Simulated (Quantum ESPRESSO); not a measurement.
**Band-structure run, with input and output: Co₂PtO₄ (part 1 of 3)**

- system: Co₂PtO₄ (slab, 7 atoms in the cell)
- method: Kohn-Sham DFT of a periodic cell, PBE with rVV10, JTH 2.0 PBE, spin-polarised (Quantum ESPRESSO 7.5)

The structure derives from a Materials Project entry.

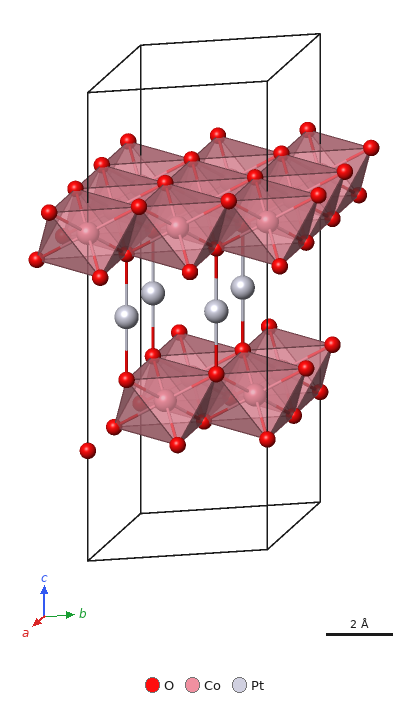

**Figure 1.** The input geometry (polyhedral view of the 2 × 2 repeat of the cell, with the vacuum cut short, seen slightly off an axis; polyhedra are completed across the faces of the cell). An atom can appear more than once, as a periodic image.

## Input
```
&CONTROL
  calculation = 'scf'
  prefix = 'pwscf'
  outdir = './tmp'
  pseudo_dir = './pseudo'
  tprnfor = .true.
  disk_io = 'low'
/
&SYSTEM
  ibrav = 0
  celldm(1) = 8
  nat = 7
  ntyp = 3
  ecutwfc = 45
  ecutrho = 270
  nbnd = 48
  input_dft = 'sla+pw+pbx+pbc+vv10'
  occupations = 'smearing'
  smearing = 'gaussian'
  degauss = 0.01469973
  nspin = 2
  starting_magnetization(1) = 0
  starting_magnetization(2) = 0.1176
  starting_magnetization(3) = 0
/
&ELECTRONS
  conv_thr = 7d-09
  electron_maxstep = 150
  mixing_beta = 0.3
  mixing_mode = 'local-TF'
  tqr = .true.
/
ATOMIC_SPECIES
O     15.9990 O.GGA_PBE-JTH.UPF
Co    58.9332 Co.GGA_PBE-JTH.UPF
Pt   195.0840 Pt.GGA_PBE-JTH.UPF
CELL_PARAMETERS alat
  0.6672008394230   0.0000000000000   0.0000000000000
 -0.3336004197247   0.5778128763742   0.0000000000000
  0.0000000000000   0.0000000000000   5.4043361871858
ATOMIC_POSITIONS crystal
O      0.0000000000    0.0000000000    0.3278142182
Co     0.3333333333    0.6666666667    0.3701989202
O      0.6666666667    0.3333333333    0.4125836222
Pt     0.6666666667    0.3333333333    0.5000000000
O      0.6666666667    0.3333333333    0.5874163778
Co     0.0000000000    0.0000000000    0.6298010798
O      0.3333333333    0.6666666667    0.6721857818
K_POINTS automatic
11 11 1 0 0 0
```

## File bands.in
```
&CONTROL
  calculation = 'bands'
  prefix = 'pwscf'
  outdir = './tmp'
  pseudo_dir = './pseudo'
  disk_io = 'low'
  verbosity = 'high'
/
&SYSTEM
  ibrav = 0
  celldm(1) = 8
  nat = 7
  ntyp = 3
  ecutwfc = 45
  ecutrho = 270
  nbnd = 48
  input_dft = 'sla+pw+pbx+pbc+vv10'
  occupations = 'smearing'
  smearing = 'gaussian'
  degauss = 0.01469973
  nspin = 2
  starting_magnetization(1) = 0
  starting_magnetization(2) = 0.1176
  starting_magnetization(3) = 0
/
&ELECTRONS
  conv_thr = 1d-06
  electron_maxstep = 150
  mixing_beta = 0.3
  mixing_mode = 'local-TF'
  tqr = .true.
  diago_david_ndim = 4
/
ATOMIC_SPECIES
O     15.9990 O.GGA_PBE-JTH.UPF
Co    58.9332 Co.GGA_PBE-JTH.UPF
Pt   195.0840 Pt.GGA_PBE-JTH.UPF
CELL_PARAMETERS alat
  0.6672008394230   0.0000000000000   0.0000000000000
 -0.3336004197247   0.5778128763742   0.0000000000000
  0.0000000000000   0.0000000000000   5.4043361871858
ATOMIC_POSITIONS crystal
O      0.0000000000    0.0000000000    0.3278142182
Co     0.3333333333    0.6666666667    0.3701989202
O      0.6666666667    0.3333333333    0.4125836222
Pt     0.6666666667    0.3333333333    0.5000000000
O      0.6666666667    0.3333333333    0.5874163778
Co     0.0000000000    0.0000000000    0.6298010798
O      0.3333333333    0.6666666667    0.6721857818
K_POINTS crystal
36
 0.0000000000  0.0000000000  0.0000000000 1
 0.0416666667  0.0000000000  0.0000000000 1
 0.0833333333  0.0000000000  0.0000000000 1
 0.1250000000  0.0000000000  0.0000000000 1
 0.1666666667  0.0000000000  0.0000000000 1
 0.2083333333  0.0000000000  0.0000000000 1
 0.2500000000  0.0000000000  0.0000000000 1
 0.2916666667  0.0000000000  0.0000000000 1
 0.3333333333  0.0000000000  0.0000000000 1
 0.3750000000  0.0000000000  0.0000000000 1
 0.4166666667  0.0000000000  0.0000000000 1
 0.4583333333  0.0000000000  0.0000000000 1
 0.5000000000  0.0000000000  0.0000000000 1
 0.4761904762  0.0476190476  0.0000000000 1
 0.4523809524  0.0952380952  0.0000000000 1
 0.4285714286  0.1428571429  0.0000000000 1
 0.4047619048  0.1904761905  0.0000000000 1
 0.3809523810  0.2380952381  0.0000000000 1
 0.3571428571  0.2857142857  0.0000000000 1
 0.3333333333  0.3333333333  0.0000000000 1
 0.3125000000  0.3125000000  0.0000000000 1
 0.2916666667  0.2916666667  0.0000000000 1
 0.2708333333  0.2708333333  0.0000000000 1
 0.2500000000  0.2500000000  0.0000000000 1
 0.2291666667  0.2291666667  0.0000000000 1
 0.2083333333  0.2083333333  0.0000000000 1
 0.1875000000  0.1875000000  0.0000000000 1
 0.1666666667  0.1666666667  0.0000000000 1
 0.1458333333  0.1458333333  0.0000000000 1
 0.1250000000  0.1250000000  0.0000000000 1
 0.1041666667  0.1041666667  0.0000000000 1
 0.0833333333  0.0833333333  0.0000000000 1
 0.0625000000  0.0625000000  0.0000000000 1
 0.0416666667  0.0416666667  0.0000000000 1
 0.0208333333  0.0208333333  0.0000000000 1
 0.0000000000  0.0000000000  0.0000000000 1
```

Launched with:
```bash
OMP_NUM_THREADS=1 mpirun -n 2 pw.x -nk 2 -in pw.in > pw.out
OMP_NUM_THREADS=1 mpirun -n 2 pw.x -nk 2 -in bands.in > bands.out
```

## The program's output
```
This program is part of the open-source Quantum ESPRESSO suite
     for quantum simulation of materials; please cite
         "P. Giannozzi et al., J. Phys.:Condens. Matter 21 395502 (2009);
         "P. Giannozzi et al., J. Phys.:Condens. Matter 29 465901 (2017);
         "P. Giannozzi et al., J. Chem. Phys. 152 154105 (2020);
          URL
     in publications or presentations arising from this work. More details at

     file O.GGA_PBE-JTH.UPF: wavefunction(s)  0S 2P 0P renormalized
     file Co.GGA_PBE-JTH.UPF: wavefunction(s)  3P 0P 3D 0D renormalized
     file Pt.GGA_PBE-JTH.UPF: wavefunction(s)  6S 0S 6P 0P 5D 0D renormalized

     IMPORTANT: XC functional enforced from input :
     Exchange-correlation= SLA+PW+PBX+PBC+VV10
                           (   1   4   3   4  26   0   0)
     Any further DFT definition will be discarded
     Please, verify this is what you really want

     Message from routine setup:
     using ibrav=0 with symmetry is DISCOURAGED, use correct ibrav instead

     K-points division:     npool     =       2
     Subspace diagonalization in iterative solution of the eigenvalue problem:
     a serial algorithm will be used

     G-vector sticks info
     --------------------
     sticks:   dense  smooth     PW     G-vecs:    dense   smooth      PW
     Sum         517     361    109                79523    43613    7483

     Using Slab Decomposition

     bravais-lattice index     =            0
     lattice parameter (alat)  =       8.0000  a.u.
     unit-cell volume          =    1066.7340 (a.u.)^3
     number of atoms/cell      =            7
     number of atomic types    =            3
     number of electrons       =        68.00
     number of Kohn-Sham states=           48
     kinetic-energy cutoff     =      45.0000  Ry
     charge density cutoff     =     270.0000  Ry
     scf convergence threshold =      7.0E-09
     mixing beta               =       0.3000
     number of iterations used =            8  local-TF  mixing
     Exchange-correlation= SLA+PW+PBX+PBC+VV10
                           (   1   4   3   4  26   0   0)

     celldm(1)=   8.000000  celldm(2)=   0.000000  celldm(3)=   0.000000
     celldm(4)=   0.000000  celldm(5)=   0.000000  celldm(6)=   0.000000

     crystal axes: (cart. coord. in units of alat)
               a(1) = (   0.667201   0.000000   0.000000 )
               a(2) = (  -0.333600   0.577813   0.000000 )
               a(3) = (   0.000000   0.000000   5.404336 )

     reciprocal axes: (cart. coord. in units 2 pi/alat)
               b(1) = (  1.498799  0.865332 -0.000000 )
               b(2) = (  0.000000  1.730664  0.000000 )
               b(3) = (  0.000000 -0.000000  0.185037 )

     PseudoPot. # 1 for O  read from file:
     O.GGA_PBE-JTH.UPF
     Pseudo is Projector augmented-wave + core cor, Zval =  6.0
     Generated using ATOMPAW code
     Shape of augmentation charge: SINC**2
     Using radial grid of  943 points,  4 beta functions with:
                l(1) =   0
                l(2) =   0
                l(3) =   1
                l(4) =   1
     Q(r) pseudized with 0 coefficients

     PseudoPot. # 2 for Co read from file:
     Co.GGA_PBE-JTH.UPF
     Pseudo is Projector augmented-wave + core cor, Zval = 17.0
     Generated using ATOMPAW code
     Shape of augmentation charge: SINC**2
     Using radial grid of 1041 points,  6 beta functions with:
                l(1) =   0
                l(2) =   0
                l(3) =   1
                l(4) =   1
                l(5) =   2
                l(6) =   2
     Q(r) pseudized with 0 coefficients

     PseudoPot. # 3 for Pt read from file:
     Pt.GGA_PBE-JTH.UPF
     Pseudo is Projector augmented-wave + core cor, Zval = 10.0
     Generated using ATOMPAW code
     Shape of augmentation charge: SINC**2
     Using radial grid of 1126 points,  6 beta functions with:
                l(1) =   0
                l(2) =   0
                l(3) =   1
                l(4) =   1
                l(5) =   2
                l(6) =   2
     Q(r) pseudized with 0 coefficients

     atomic species   valence    mass     pseudopotential
     O                 6.00    15.99900     O ( 1.00)
     Co               17.00    58.93320     Co( 1.00)
     Pt               10.00   195.08400     Pt( 1.00)

     Starting magnetic structure
     atomic species   magnetization
     O               0.000
     Co              0.118
     Pt              0.000

     12 Sym. Ops., with inversion, found ( 6 have fractional translation)

   Cartesian axes

     site n.     atom                  positions (alat units)
         1        O      tau(   1) = (   0.0000000   0.0000000   1.7716182  )
         2        Co     tau(   2) = (  -0.0000000   0.3852086   2.0006794  )
         3        O      tau(   3) = (   0.3336004   0.1926043   2.2297406  )
         4        Pt     tau(   4) = (   0.3336004   0.1926043   2.7021681  )
         5        O      tau(   5) = (   0.3336004   0.1926043   3.1745956  )
         6        Co     tau(   6) = (   0.0000000   0.0000000   3.4036568  )
         7        O      tau(   7) = (  -0.0000000   0.3852086   3.6327179  )

     number of k points=    16  Gaussian smearing, width (Ry)=  0.0147
                       cart. coord. in units 2pi/alat
        k(    1) = (   0.0000000   0.0000000   0.0000000), wk =   0.0082645
        k(    2) = (   0.0000000   0.1573331   0.0000000), wk =   0.0495868
        k(    3) = (   0.0000000   0.3146662   0.0000000), wk =   0.0495868
        k(    4) = (   0.0000000   0.4719993   0.0000000), wk =   0.0495868
        k(    5) = (   0.0000000   0.6293324   0.0000000), wk =   0.0495868
        k(    6) = (   0.0000000   0.7866655   0.0000000), wk =   0.0495868
        k(    7) = (   0.1362545   0.2359996   0.0000000), wk =   0.0495868
        k(    8) = (   0.1362545   0.3933327   0.0000000), wk =   0.0991736
        k(    9) = (   0.1362545   0.5506658   0.0000000), wk =   0.0991736
        k(   10) = (   0.1362545   0.7079989   0.0000000), wk =   0.0991736
        k(   11) = (   0.1362545   0.8653320   0.0000000), wk =   0.0495868
        k(   12) = (   0.2725089   0.4719993   0.0000000), wk =   0.0495868
        k(   13) = (   0.2725089   0.6293324   0.0000000), wk =   0.0991736
        k(   14) = (   0.2725089   0.7866655   0.0000000), wk =   0.0991736
        k(   15) = (   0.4087634   0.7079989   0.0000000), wk =   0.0495868
        k(   16) = (   0.4087634   0.8653320   0.0000000), wk =   0.0495868

     Dense  grid:    79523 G-vectors     FFT dimensions: (  27,  27, 240)

     Smooth grid:    43613 G-vectors     FFT dimensions: (  24,  24, 192)
     Real space treatment of Q(r)

     Initializing real-space augmentation for DENSE grid
     Message from routine real_space_q:
     integrated real space q too different from target q
     Largest difference:   0.000677 for atom type # 1
     Generating pointlists ...
     new r_m :   0.1849 (alat units)  1.4790 (a.u.) for type    1
     new r_m :   0.1849 (alat units)  1.4790 (a.u.) for type    2
     new r_m :   0.1949 (alat units)  1.5590 (a.u.) for type    3

     Initial potential from superposition of free atoms

     starting charge      67.9988, renormalised to      68.0000

     negative rho (up, down):  9.554E-04 7.777E-04

Carrying out rVV10 run using the following parameters:
Nqs =      20    Nr_points =    1024   r_max =   100.000
b_value =  6.30000    beta =  0.00901
     q_mesh =  0.00010000  0.00030000  0.00058939  0.00100810
               0.00161396  0.00249058  0.00375900  0.00559430
               0.00824984  0.01209221  0.01765183  0.02569619
               0.03733578  0.05417739  0.07854596  0.11380545
               0.16482331  0.23864234  0.34545298  0.50000000

Gradients computed in Reciprocal space

     Starting wfcs are   86 randomized atomic wfcs
     Checking if some PAW data can be deallocated...

     Self-consistent Calculation

     iteration #  1     ecut=    45.00 Ry     beta= 0.30
     Davidson diagonalization with overlap
     ethr =  1.00E-02,  avg # of iterations =  8.6

     negative rho (up, down):  1.170E-03 9.901E-04

     total energy              =   -1666.55144088 Ry
     estimated scf accuracy    <       5.63765870 Ry

     total magnetization       =     3.52 Bohr mag/cell
     absolute magnetization    =     3.60 Bohr mag/cell

     iteration #  2     ecut=    45.00 Ry     beta= 0.30
     Davidson diagonalization with overlap
     ethr =  8.29E-03,  avg # of iterations =  1.2

     negative rho (up, down):  1.448E-03 1.318E-03

     total energy              =   -1666.89144659 Ry
     estimated scf accuracy    <       4.26026924 Ry

     total magnetization       =     1.34 Bohr mag/cell
     absolute magnetization    =     1.72 Bohr mag/cell

     iteration #  3     ecut=    45.00 Ry     beta= 0.30
     Davidson diagonalization with overlap
     ethr =  6.27E-03,  avg # of iterations =  1.0

     negative rho (up, down):  2.424E-03 2.338E-03

     total energy              =   -1666.88483293 Ry
     estimated scf accuracy    <       0.69010105 Ry

     total magnetization       =     1.01 Bohr mag/cell
     absolute magnetization    =     1.74 Bohr mag/cell

     iteration #  4     ecut=    45.00 Ry     beta= 0.30
     Davidson diagonalization with overlap
     ethr =  1.01E-03,  avg # of iterations =  2.1

     negative rho (up, down):  3.181E-03 3.150E-03

     total energy              =   -1666.92045796 Ry
     estimated scf accuracy    <       0.18896643 Ry

     total magnetization       =     0.73 Bohr mag/cell
     absolute magnetization    =     1.28 Bohr mag/cell

     iteration #  5     ecut=    45.00 Ry     beta= 0.30
     Davidson diagonalization with overlap
     ethr =  2.78E-04,  avg # of iterations =  3.8

     negative rho (up, down):  4.099E-03 4.113E-03

     total energy              =   -1666.94898711 Ry
     estimated scf accuracy    <       0.12215961 Ry

     total magnetization       =     0.92 Bohr mag/cell
     absolute magnetization    =     1.21 Bohr mag/cell

     iteration #  6     ecut=    45.00 Ry     beta= 0.30
     Davidson diagonalization with overlap
     ethr =  1.80E-04,  avg # of iterations =  1.3

     negative rho (up, down):  5.294E-03 5.379E-03

     total energy              =   -1666.94483837 Ry
     estimated scf accuracy    <       0.04564605 Ry

     total magnetization       =     0.89 Bohr mag/cell
     absolute magnetization    =     1.04 Bohr mag/cell

     iteration #  7     ecut=    45.00 Ry     beta= 0.30
     Davidson diagonalization with overlap
     ethr =  6.71E-05,  avg # of iterations =  4.7

     negative rho (up, down):  5.814E-03 5.914E-03
```

The Quantum ESPRESSO run behind this (7 atoms in its input) needed 6 min of wall time on 2 MPI ranks of Arm Neoverse V1. The host was shared with other jobs.
